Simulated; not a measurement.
# How CaSe expands on heating

CaSe, cubic, space group Fm3̄m (No. 225); a = 5.935 Å. Computed with r²SCAN phonons from the program in the quasi-harmonic approximation.

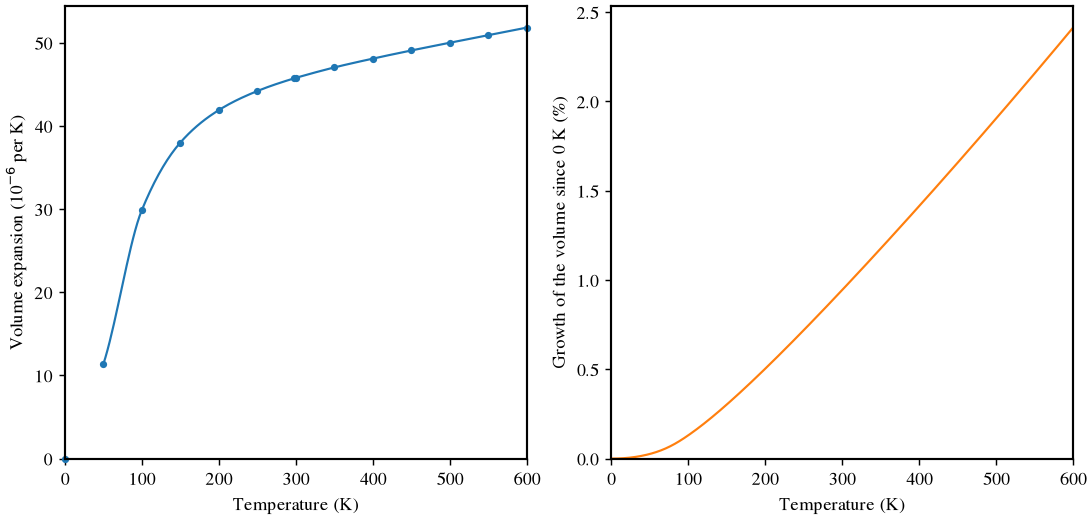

At 300 K the volume grows by 45.8 × 10⁻⁶ per kelvin, which is 15.3 × 10⁻⁶ for a length. From 0 to 600 K the volume grows by 2.41 % in all. The quasi-harmonic approximation behind this lets the phonons depend on the volume and on nothing else, which fails near melting.

Measured cost: 1.6 h on 4 threads of Arm Neoverse V1, shared host (DFPT phonons and thermal expansion, r2SCAN, CaSe, 2 atoms, k-mesh 8×8×8, cutoff 580 eV, q-mesh 4×4×4).
